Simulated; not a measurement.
**C₄H₃Cl: a spread of methods and bases**

How do the results and run time of C₄H₃Cl respond when the settings are drawn wide?

The runs use an electronic-structure code, Gaussian basis; the settings change from run to run.

**1. The molecule**

The geometry comes from an earlier relaxation with PBE0-D4 in a triple-zeta def2 set; it is a stationary point, not always the lowest conformer.

SMILES `ClC1=CC=C1`, 8 atoms, charge 0, spin multiplicity 1.

Atoms are counted from 1 here; the program's logs count them from 0.

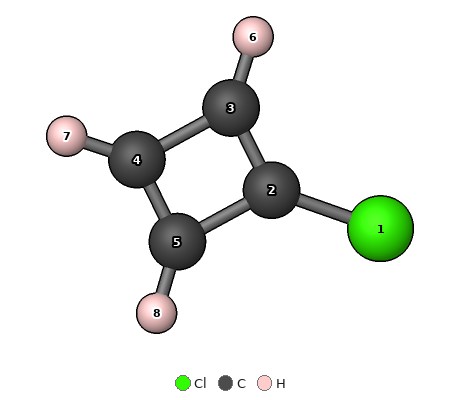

The geometry (chlorine green, carbon dark grey, hydrogen pink); atoms are numbered from 1 in the order of the file.

**2. BLYP/aug-cc-pVTZ**

Set apart from the defaults: D3(BJ) with three-body dispersion.

Input file in.yaml:

```yaml
crystal:
  periodic: [false, false, false]
  atoms:
    - {symbol: Cl, position_ang: [-1.472634, -0.605376, 2.060556]}
    - {symbol: C, position_ang: [-0.480135, -0.166336, 0.767770]}
    - {symbol: C, position_ang: [0.488519, 0.720166, 0.571440]}
    - {symbol: C, position_ang: [0.596546, 0.195446, -0.899735]}
    - {symbol: C, position_ang: [-0.370783, -0.689834, -0.701681]}
    - {symbol: H, position_ang: [0.985294, 1.472574, 1.163311]}
    - {symbol: H, position_ang: [1.223539, 0.463486, -1.738389]}
    - {symbol: H, position_ang: [-0.878248, -1.447126, -1.278772]}
basis:
  gaussian: {orbitals: aug-cc-pVTZ}
hamiltonian: {xc: {name: BLYP}, dispersion: d3bjatm}
output: {forces: true}
```

On the command line:

```console
> dft run in.yaml --threads 2 --pin off --events-out ev --progress --plain --max-ram 4352MiB
```

The program printed (excerpt; [...] marks lines left out):

```text
Functional definition: BLYP
  name "BLYP"
  cite "Becke, Phys. Rev. A 38, 3098 (1988) doi:10.1103/PhysRevA.38.3098"
  cite "Lee, Yang & Parr, Phys. Rev. B 37, 785 (1988) doi:10.1103/PhysRevB.37.785"
[...]
1324 factors; their error is unknown
[...]
mean field -16715.79844908 eV, -614.2942626287 hartree, gradient 1.3e-5 eV, S^2 0.000000; 0 other end points of the search recorded, 0 dependent functions left out
[...]
reference -16715.79885388 eV, -614.2942775046 hartree; 22, 22 occupied and 281, 281 virtual orbitals, 1324 factors
Total energy: -16716.18186839 eV, -614.3083530284 hartree
Atom 0 at    -1.472634    -0.605376     2.060556 Å, force    -0.530335    -0.241668     0.673972 eV/Å
Atom 1 at    -0.480135    -0.166336     0.767770 Å, force    -0.108683    -0.071565     0.094240 eV/Å
Atom 2 at     0.488519     0.720166     0.571440 Å, force     0.478520     0.631537     0.347022 eV/Å
Atom 3 at     0.596546     0.195446    -0.899735 Å, force     0.499708     0.250874    -0.575148 eV/Å
Atom 4 at    -0.370783    -0.689834    -0.701681 Å, force    -0.415541    -0.604276    -0.442721 eV/Å
Atom 5 at     0.985294     1.472574     1.163311 Å, force     0.060872     0.090052     0.066168 eV/Å
Atom 6 at     1.223539     0.463486    -1.738389 Å, force     0.079259     0.036775    -0.098883 eV/Å
Atom 7 at    -0.878248    -1.447126    -1.278772 Å, force    -0.063799    -0.091729    -0.064650 eV/Å
Dipole moment:     0.136344     0.059101    -0.180194 e Å
```

It took 6 s on 2 threads of Arm Neoverse V2, shared host.

Largest force 0.891 eV/Å, dipole 1.12 D.

**3. BLYP/def2-TZVPP**

Options: atoms shaken by 0.03 Å.

Input file in.yaml:

```yaml
crystal:
  periodic: [false, false, false]
  atoms:
    - {symbol: Cl, position_ang: [-1.434982, -0.603651, 2.021415]}
    - {symbol: C, position_ang: [-0.478029, -0.162517, 0.746065]}
    - {symbol: C, position_ang: [0.445296, 0.763656, 0.574677]}
    - {symbol: C, position_ang: [0.572266, 0.204193, -0.934812]}
    - {symbol: C, position_ang: [-0.387754, -0.684218, -0.680691]}
    - {symbol: H, position_ang: [0.927260, 1.469066, 1.180052]}
    - {symbol: H, position_ang: [1.221693, 0.409449, -1.805949]}
    - {symbol: H, position_ang: [-0.890456, -1.431660, -1.271765]}
basis:
  gaussian: {orbitals: def2-TZVPP}
hamiltonian: {xc: {name: BLYP}}
output: {forces: true}
```

The command is unchanged.

The program printed (excerpt; [...] marks lines left out):

```text
Functional definition: BLYP
  name "BLYP"
  cite "Becke, Phys. Rev. A 38, 3098 (1988) doi:10.1103/PhysRevA.38.3098"
  cite "Lee, Yang & Parr, Phys. Rev. B 37, 785 (1988) doi:10.1103/PhysRevB.37.785"
[...]
1191 factors; their error is unknown
[...]
mean field -16715.57962478 eV, -614.2862209839 hartree, gradient 4.7e-5 eV, S^2 0.000000; 0 other end points of the search recorded, 0 dependent functions left out
[...]
reference -16715.57996890 eV, -614.2862336299 hartree; 22, 22 occupied and 186, 186 virtual orbitals, 1191 factors
Total energy: -16715.57996890 eV, -614.2862336299 hartree
Atom 0 at    -1.434982    -0.603651     2.021415 Å, force    -1.112314    -0.588326     1.436046 eV/Å
Atom 1 at    -0.478029    -0.162517     0.746065 Å, force    -0.168497     0.134034     0.004832 eV/Å
Atom 2 at     0.445296     0.763656     0.574677 Å, force     0.500138    -0.217314    -1.113434 eV/Å
Atom 3 at     0.572266     0.204193    -0.934812 Å, force     0.667990     0.290756    -0.454113 eV/Å
Atom 4 at    -0.387754    -0.684218    -0.680691 Å, force     0.043210    -0.366478    -1.124711 eV/Å
Atom 5 at     0.927260     1.469066     1.180052 Å, force     0.622508     0.972889     0.696205 eV/Å
Atom 6 at     1.221693     0.409449    -1.805949 Å, force    -0.407853     0.022774     0.542846 eV/Å
Atom 7 at    -0.890456    -1.431660    -1.271765 Å, force    -0.145183    -0.248335     0.012329 eV/Å
Dipole moment:     0.111724     0.027367    -0.155919 e Å
```

It took 2.8 s on 2 threads of Arm Neoverse V2, shared host.

Largest force 1.909 eV/Å, dipole 0.93 D.

**4. revPBE0/ANO-RCC-VTZP**

This run has coordinates scaled by 0.92, relativity set to none.

Input file in.yaml:

```yaml
crystal:
  periodic: [false, false, false]
  atoms:
    - {symbol: Cl, position_ang: [-1.354823, -0.556946, 1.895712]}
    - {symbol: C, position_ang: [-0.441724, -0.153029, 0.706348]}
    - {symbol: C, position_ang: [0.449437, 0.662552, 0.525724]}
    - {symbol: C, position_ang: [0.548823, 0.179811, -0.827756]}
    - {symbol: C, position_ang: [-0.341120, -0.634647, -0.645547]}
    - {symbol: H, position_ang: [0.906470, 1.354768, 1.070246]}
    - {symbol: H, position_ang: [1.125656, 0.426407, -1.599318]}
    - {symbol: H, position_ang: [-0.807988, -1.331356, -1.176470]}
basis:
  gaussian: {orbitals: ANO-RCC-VTZP}
hamiltonian: {xc: {name: revPBE0}, pseudopotentials: {relativity: none}}
output: {forces: true}
```

The command is unchanged.

The program printed (excerpt; [...] marks lines left out):

```text
Functional definition: revPBE0
  name "revPBE0"
  cite "Zhang & Yang, Phys. Rev. Lett. 80, 890 (1998) doi:10.1103/PhysRevLett.80.890"
  cite "Adamo & Barone, J. Chem. Phys. 110, 6158 (1999) doi:10.1063/1.478522"
  cite "Perdew, Burke & Ernzerhof, Phys. Rev. Lett. 77, 3865 (1996) doi:10.1103/PhysRevLett.77.3865"
[...]
1415 factors; their error is unknown
[...]
mean field -16701.22564924 eV, -613.7587221124 hartree, gradient 3.8e-5 eV, S^2 0.000000; 0 other end points of the search recorded, 0 dependent functions left out
[...]
reference -16701.22569897 eV, -613.7587239397 hartree; 22, 22 occupied and 174, 174 virtual orbitals, 1415 factors
WARN: the results are in doubt because the basis set is contracted for relativity, which is off
Total energy: -16701.22569897 eV, -613.7587239397 hartree
Atom 0 at    -1.354823    -0.556946     1.895712 Å, force    -3.544124    -1.608295     4.520901 eV/Å
Atom 1 at    -0.441724    -0.153029     0.706348 Å, force    -3.775435    -3.142930     1.495792 eV/Å
Atom 2 at     0.449437     0.662552     0.525724 Å, force     4.717961     4.866505     0.308055 eV/Å
Atom 3 at     0.548823     0.179811    -0.827756 Å, force     4.821643     3.770802    -2.469501 eV/Å
Atom 4 at    -0.341120    -0.634647    -0.645547 Å, force    -4.507853    -4.843507    -0.750417 eV/Å
Atom 5 at     0.906470     1.354768     1.070246 Å, force     1.850128     2.811899     2.225209 eV/Å
Atom 6 at     1.125656     0.426407    -1.599318 Å, force     2.326820     0.980391    -3.145334 eV/Å
Atom 7 at    -0.807988    -1.331356    -1.176470 Å, force    -1.889139    -2.834867    -2.184705 eV/Å
Dipole moment:     0.114773     0.051302    -0.148110 e Å
In doubt: the basis set is contracted for relativity, which is off
```

Run time: 9 s. Hardware: 2 threads of Arm Neoverse V2, shared host; peak memory 0.6 GiB.

Largest force 6.785 eV/Å, dipole 0.93 D. The log holds a warning on this run.

**5. PBE/def2-mTZVP**

Options: finite nuclei, a point charge of 0.50 e beside it, D4 dispersion, the search for lower states set to light.

Input file in.yaml:

```yaml
crystal:
  periodic: [false, false, false]
  atoms:
    - {symbol: Cl, position_ang: [-1.472634, -0.605376, 2.060556]}
    - {symbol: C, position_ang: [-0.480135, -0.166336, 0.767770]}
    - {symbol: C, position_ang: [0.488519, 0.720166, 0.571440]}
    - {symbol: C, position_ang: [0.596546, 0.195446, -0.899735]}
    - {symbol: C, position_ang: [-0.370783, -0.689834, -0.701681]}
    - {symbol: H, position_ang: [0.985294, 1.472574, 1.163311]}
    - {symbol: H, position_ang: [1.223539, 0.463486, -1.738389]}
    - {symbol: H, position_ang: [-0.878248, -1.447126, -1.278772]}
basis:
  gaussian: {orbitals: def2-mTZVP, nuclear_model: gaussian, point_charges: [{charge: 0.50, position_ang: [5.986, 0.420, 0.657]}]}
hamiltonian: {xc: {name: PBE}, dispersion: d4}
scf: {lower_state_search: light}
output: {forces: true}
```

Launched as before.

The program printed (excerpt; [...] marks lines left out):

```text
Functional definition: PBE
  name "PBE"
  cite "Perdew, Burke & Ernzerhof, Phys. Rev. Lett. 77, 3865 (1996) doi:10.1103/PhysRevLett.77.3865"
  parent pbe
[...]
1097 factors; their error is unknown
[...]
mean field -16706.32592236 eV, -613.9461536923 hartree, gradient 4.6e-5 eV, S^2 0.000000; 0 other end points of the search recorded, 0 dependent functions left out
[...]
reference -16706.32595994 eV, -613.9461550734 hartree; 22, 22 occupied and 85, 85 virtual orbitals, 1097 factors
Total energy: -16706.50839672 eV, -613.9528595015 hartree
Atom 0 at    -1.472634    -0.605376     2.060556 Å, force    -0.484203    -0.218126     0.606653 eV/Å
Atom 1 at    -0.480135    -0.166336     0.767770 Å, force    -0.115587    -0.173421    -0.095898 eV/Å
Atom 2 at     0.488519     0.720166     0.571440 Å, force     0.481284     0.440091     0.048198 eV/Å
Atom 3 at     0.596546     0.195446    -0.899735 Å, force     0.352620     0.248468    -0.168500 eV/Å
Atom 4 at    -0.370783    -0.689834    -0.701681 Å, force    -0.327373    -0.421124    -0.160317 eV/Å
Atom 5 at     0.985294     1.472574     1.163311 Å, force     0.101086     0.240411     0.168731 eV/Å
Atom 6 at     1.223539     0.463486    -1.738389 Å, force     0.149377     0.089880    -0.253854 eV/Å
Atom 7 at    -0.878248    -1.447126    -1.278772 Å, force    -0.154297    -0.197743    -0.150283 eV/Å
Dipole moment:     0.031231     0.017739    -0.163485 e Å
```

Wall time 1.4 s (2 threads of Arm Neoverse V2, shared host).

Largest force 0.806 eV/Å, dipole 0.80 D.

**6. revPBE/cc-pVDZ**

in.yaml: that of step 5 with these lines changed.

```diff
@@ -12,5 +12,4 @@
 basis:
-  gaussian: {orbitals: def2-mTZVP, nuclear_model: gaussian, point_charges: [{charge: 0.50, position_ang: [5.986, 0.420, 0.657]}]}
-hamiltonian: {xc: {name: PBE}, dispersion: d4}
-scf: {lower_state_search: light}
+  gaussian: {orbitals: cc-pVDZ}
+hamiltonian: {xc: {name: revPBE}}
 output: {forces: true}
```

Launched as before.

The program printed (excerpt; [...] marks lines left out):

```text
Functional definition: revPBE
  name "revPBE"
  cite "Zhang & Yang, Phys. Rev. Lett. 80, 890 (1998) doi:10.1103/PhysRevLett.80.890"
  cite "Perdew, Burke & Ernzerhof, Phys. Rev. Lett. 77, 3865 (1996) doi:10.1103/PhysRevLett.77.3865"
[...]
1158 factors; their error is unknown
[...]
mean field -16712.66136993 eV, -614.1789770960 hartree, gradient 1.0e-5 eV, S^2 0.000000; 0 other end points of the search recorded, 0 dependent functions left out
[...]
reference -16712.66140475 eV, -614.1789783760 hartree; 22, 22 occupied and 67, 67 virtual orbitals, 1158 factors
Total energy: -16712.66140475 eV, -614.1789783760 hartree
Atom 0 at    -1.472634    -0.605376     2.060556 Å, force    -0.589039    -0.265568     0.755199 eV/Å
Atom 1 at    -0.480135    -0.166336     0.767770 Å, force    -0.515085    -0.514114     0.012523 eV/Å
Atom 2 at     0.488519     0.720166     0.571440 Å, force     0.775737     0.771112    -0.021033 eV/Å
Atom 3 at     0.596546     0.195446    -0.899735 Å, force     0.644602     0.558218    -0.199119 eV/Å
Atom 4 at    -0.370783    -0.689834    -0.701681 Å, force    -0.679783    -0.709727    -0.071624 eV/Å
Atom 5 at     0.985294     1.472574     1.163311 Å, force     0.292336     0.433210     0.324584 eV/Å
Atom 6 at     1.223539     0.463486    -1.738389 Å, force     0.368156     0.166121    -0.471675 eV/Å
Atom 7 at    -0.878248    -1.447126    -1.278772 Å, force    -0.296923    -0.439251    -0.328855 eV/Å
Dipole moment:     0.122706     0.046324    -0.178099 e Å
```

Wall time 1.3 s (2 threads of Arm Neoverse V2, shared host).

Largest force 1.094 eV/Å, dipole 1.06 D.

**7. RPA/pcseg-2**

Options: unrestricted orbitals, correlated electrons set to all.

in.yaml: that of step 6 with these lines changed.

```diff
@@ -12,4 +12,5 @@
 basis:
-  gaussian: {orbitals: cc-pVDZ}
-hamiltonian: {xc: {name: revPBE}}
-output: {forces: true}
+  gaussian: {orbitals: pcseg-2}
+magnetization: {spin_polarized: true, initial_magnetization: 0}
+hamiltonian: {xc: {name: PBE0}}
+correlation: {method: rpa, electrons: all}
```

Launched as before.

The program printed (excerpt; [...] marks lines left out):

```text
Functional definition: PBE0
  name "PBE0"
  cite "Adamo & Barone, J. Chem. Phys. 110, 6158 (1999) doi:10.1063/1.478522"
  cite "Perdew, Burke & Ernzerhof, Phys. Rev. Lett. 77, 3865 (1996) doi:10.1103/PhysRevLett.77.3865"
  parent pbe
[...]
1187 factors; integrals over basis functions are off by at most 8.6e-4 eV
[...]
mean field -16708.34663030 eV, -614.0204133394 hartree, gradient 2.3e-6 eV, S^2 0.051203; 3 other end points of the search recorded, 0 dependent functions left out
reference -16669.69898451 eV, -612.6001385530 hartree; 22, 22 occupied and 174, 174 virtual orbitals, 1187 factors
Total energy: -16704.29438339 eV, -613.8714960122 hartree
```

Run time: 27 s. Hardware: 2 threads of Arm Neoverse V2, shared host; peak memory 0.64 GiB.

⟨S²⟩ 0.051.

**8. B2GP-PLYP/def2-SVP**

in.yaml: that of step 7 with these lines changed.

```diff
@@ -12,5 +12,3 @@
 basis:
-  gaussian: {orbitals: pcseg-2}
-magnetization: {spin_polarized: true, initial_magnetization: 0}
-hamiltonian: {xc: {name: PBE0}}
-correlation: {method: rpa, electrons: all}
+  gaussian: {orbitals: def2-SVP}
+hamiltonian: {xc: {name: B2GP-PLYP}}
```

Same command.

The program printed (excerpt; [...] marks lines left out):

```text
Functional definition: B2GP-PLYP
  name "B2GP-PLYP"
  cite "Karton, Tarnopolsky, Lamère, Schatz & Martin, J. Phys. Chem. A 112, 12868 (2008) doi:10.1021/jp801805p"
  cite "Becke, Phys. Rev. A 38, 3098 (1988) doi:10.1103/PhysRevA.38.3098"
  cite "Lee, Yang & Parr, Phys. Rev. B 37, 785 (1988) doi:10.1103/PhysRevB.37.785"
[...]
898 factors; integrals over basis functions are off by at most 1.4e-3 eV
[...]
mean field -16689.71561025 eV, -613.3357359812 hartree, gradient 3.7e-6 eV, S^2 0.000000; 0 other end points of the search recorded, 0 dependent functions left out; unrestricted orbitals would lower it
9 core orbitals not correlated: weight in the atoms' cores, before any rotation towards them, 1.000 or more for the frozen orbitals, at most 0.000 for the correlated occupied ones
reference -16689.71571788 eV, -613.3357399365 hartree; 13, 13 occupied and 67, 67 virtual orbitals, 898 factors
second order -20.76728385 eV of doubles, -0.00000000 eV of singles
Total energy: -16697.19194007 eV, -613.6104860342 hartree
```

Wall time 1.6 s (2 threads of Arm Neoverse V2, shared host).

**9. HSE06/x2c-TZVPPall**

This run has unrestricted orbitals, D4 dispersion, high accuracy, the search for lower states set to light.

in.yaml: that of step 8 with these lines changed.

```diff
@@ -12,3 +12,6 @@
 basis:
-  gaussian: {orbitals: def2-SVP}
-hamiltonian: {xc: {name: B2GP-PLYP}}
+  gaussian: {orbitals: x2c-TZVPPall}
+magnetization: {spin_polarized: true, initial_magnetization: 0}
+hamiltonian: {xc: {name: HSE06}, dispersion: d4}
+accuracy: high
+scf: {lower_state_search: light}
```

Launched as before.

The program printed (excerpt; [...] marks lines left out):

```text
Functional definition: HSE06
  name "HSE06"
  cite "Heyd, Scuseria & Ernzerhof, J. Chem. Phys. 118, 8207 (2003) doi:10.1063/1.1564060"
  cite "Krukau, Vydrov, Izmaylov & Scuseria, J. Chem. Phys. 125, 224106 (2006) doi:10.1063/1.2404663"
  cite "Heyd & Scuseria, J. Chem. Phys. 120, 7274 (2004) doi:10.1063/1.1668634"
  cite "Ernzerhof & Perdew, J. Chem. Phys. 109, 3313 (1998) doi:10.1063/1.476928"
  cite "Perdew, Burke & Ernzerhof, Phys. Rev. Lett. 77, 3865 (1996) doi:10.1103/PhysRevLett.77.3865"
  parent pbe
[...]
  # The whole range is PBE's own exchange, as in plane waves. The composition of these papers is wPBEh.
[...]
3483 factors; integrals over basis functions are off by at most 1.2e-8 eV
102 factors; integrals over basis functions are off by at most 1.6e-9 eV
[...]
mean field -16748.03940083 eV, -615.4790957515 hartree, gradient 3.8e-8 eV, S^2 0.044375; 3 other end points of the search recorded, 0 dependent functions left out
reference -16748.03940417 eV, -615.4790958744 hartree; 22, 22 occupied and 186, 186 virtual orbitals, 3483 factors
Total energy: -16748.18084254 eV, -615.4842936385 hartree
Relativity: scalar
```

Run time: 62 s. Hardware: 2 threads of Arm Neoverse V2, shared host; peak memory 1.5 GiB.

⟨S²⟩ 0.044.

**10. SPW92/def2-SVPD**

This run has unrestricted orbitals, the search for lower states set to light.

in.yaml: that of step 9 with these lines changed.

```diff
@@ -12,6 +12,5 @@
 basis:
-  gaussian: {orbitals: x2c-TZVPPall}
+  gaussian: {orbitals: def2-SVPD}
 magnetization: {spin_polarized: true, initial_magnetization: 0}
-hamiltonian: {xc: {name: HSE06}, dispersion: d4}
-accuracy: high
+hamiltonian: {xc: {name: SPW92}}
 scf: {lower_state_search: light}
```

Launched as before.

The program printed:

```text
Functional definition: SPW92
  name "SPW92"
  cite "Dirac, Proc. Camb. Phil. Soc. 26, 376 (1930) doi:10.1017/S0305004100016108"
  cite "Slater, Phys. Rev. 81, 385 (1951) doi:10.1103/PhysRev.81.385"
  cite "Perdew & Wang, Phys. Rev. B 45, 13244 (1992) doi:10.1103/PhysRevB.45.13244"
  exchange = slater_x
  correlation = pw_c
1144 factors; their error is unknown
mean field evaluation 1: about -16617.7906 eV, gradient 4.7e1 eV
mean field evaluation 2: about -16534.8384 eV, gradient 1.1e2 eV
mean field evaluation 4: about -16627.7448 eV, gradient 1.9e1 eV
mean field evaluation 8: about -16629.7890 eV, gradient 3.1e-1 eV
mean field evaluation 16: about -16629.7103 eV, gradient 1.5e-4 eV
mean field -16629.71033486 eV, -611.1305827836 hartree, gradient 3.9e-5 eV, S^2 0.000000; 1 other end points of the search recorded, 0 dependent functions left out
reference -16629.71037761 eV, -611.1305843547 hartree; 22, 22 occupied and 109, 109 virtual orbitals, 1144 factors
Total energy: -16629.71037761 eV, -611.1305843547 hartree
```

Wall time 1.5 s (2 threads of Arm Neoverse V2, shared host).

⟨S²⟩ 0.000.

**11. The runs in one table**

| level | charge | multiplicity | geometry | functions | energy (eV) | time |
| --- | --- | --- | --- | --- | --- | --- |
| BLYP/aug-cc-pVTZ | 0 | 1 | relaxed | 303 | -16716.182 | 6 s |
| BLYP/def2-TZVPP | 0 | 1 | shaken | 208 | -16715.580 | 2.8 s |
| revPBE0/ANO-RCC-VTZP | 0 | 1 | scaled | 196 | -16701.226 | 9 s |
| PBE/def2-mTZVP | 0 | 1 | relaxed, point charge | 107 | -16706.508 | 1.4 s |
| revPBE/cc-pVDZ | 0 | 1 | relaxed | 89 | -16712.661 | 1.3 s |
| RPA/pcseg-2 | 0 | 1 | relaxed | 196 | -16704.294 | 27 s |
| B2GP-PLYP/def2-SVP | 0 | 1 | relaxed | 89 | -16697.192 | 1.6 s |
| HSE06/x2c-TZVPPall | 0 | 1 | relaxed | 208 | -16748.181 | 62 s |
| SPW92/def2-SVPD | 0 | 1 | relaxed | 131 | -16629.710 | 1.5 s |

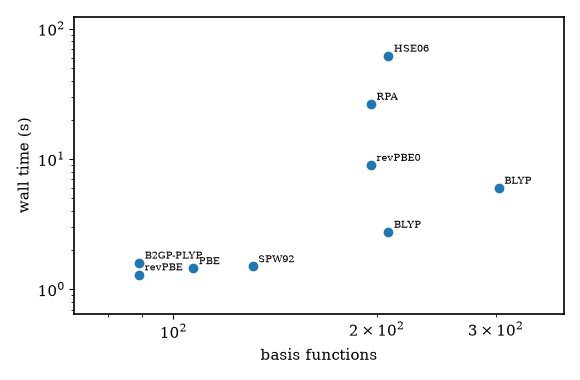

Wall time against the number of basis functions (shared host).

**12. Outcome**

| quantity | value |
| --- | --- |
| runs | 9 |
| quickest | revPBE/cc-pVDZ, 1.3 s |
| slowest | HSE06/x2c-TZVPPall, 62 s |
| spread of total energies, same state and geometry | 118.5 eV |
| dipole, same state and geometry | 1.06 to 1.12 D |

What this shows: Run time spans a factor of 48, from revPBE/cc-pVDZ to HSE06/x2c-TZVPPall. The jobs differ in tasks and options as well as level. Total energies at one charge and spin differ by 118 eV between levels, so only differences within one level mean anything. Some of these runs are scalar-relativistic and others not, which shifts the totals of all-electron atoms past neon by eV; core potentials, where a basis has them, take the core out of the total altogether. At the PBE0-D4/def2-TZVP geometry and in the same state, runs without warnings or point charges leave forces up to 1.09 eV/Å (revPBE/cc-pVDZ), against 6.8 eV/Å where the atoms were moved.
